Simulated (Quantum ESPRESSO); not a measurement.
# Neighbours in InBi, shell by shell

InBi (space group P4/nmm, No. 129), with a = 5.008 Å and c = 4.703 Å. The picture shows the structure after relaxing cell and atoms with PBE with D2 dispersion in Quantum ESPRESSO.

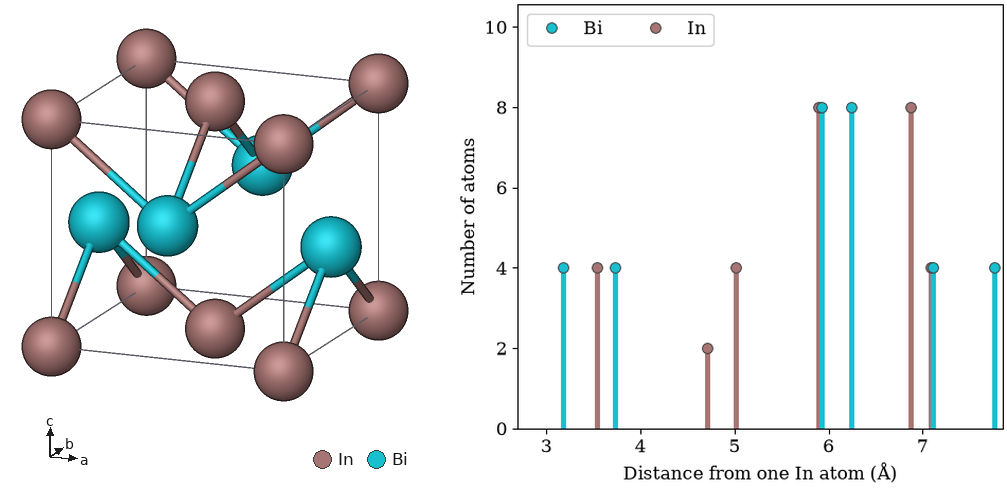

Counting outward from one In, the atoms come in shells: 4 Bi at 3.17 Å, 4 In at 3.54 Å, 4 Bi at 3.72 Å and 2 In at 4.70 Å. A pair distribution function has its peaks at these distances, each broadened by the atoms' motion. The nearest other In atoms lie 3.54 Å away, 1.12 times as far as the first shell.

```
distance (Å)  element  atoms
       3.172       Bi      4
       3.541       In      4
       3.724       Bi      4
       4.703       In      2
       5.008       In      4
       5.887       In      8
       5.928       Bi      8
       6.241       Bi      8
       6.871       In      8
       7.083       In      4
       7.106       Bi      4
       7.761       Bi      4
```

Measured cost: 2.6 min on 8 MPI ranks of Arm Neoverse V2, shared host (Quantum ESPRESSO's pw.x, cell relaxation, PBE+D2, InBi, 4 atoms, k-mesh 6×6×6, cutoff 612.3 eV).

[This study's Quantum ESPRESSO runs used version 7.5.]
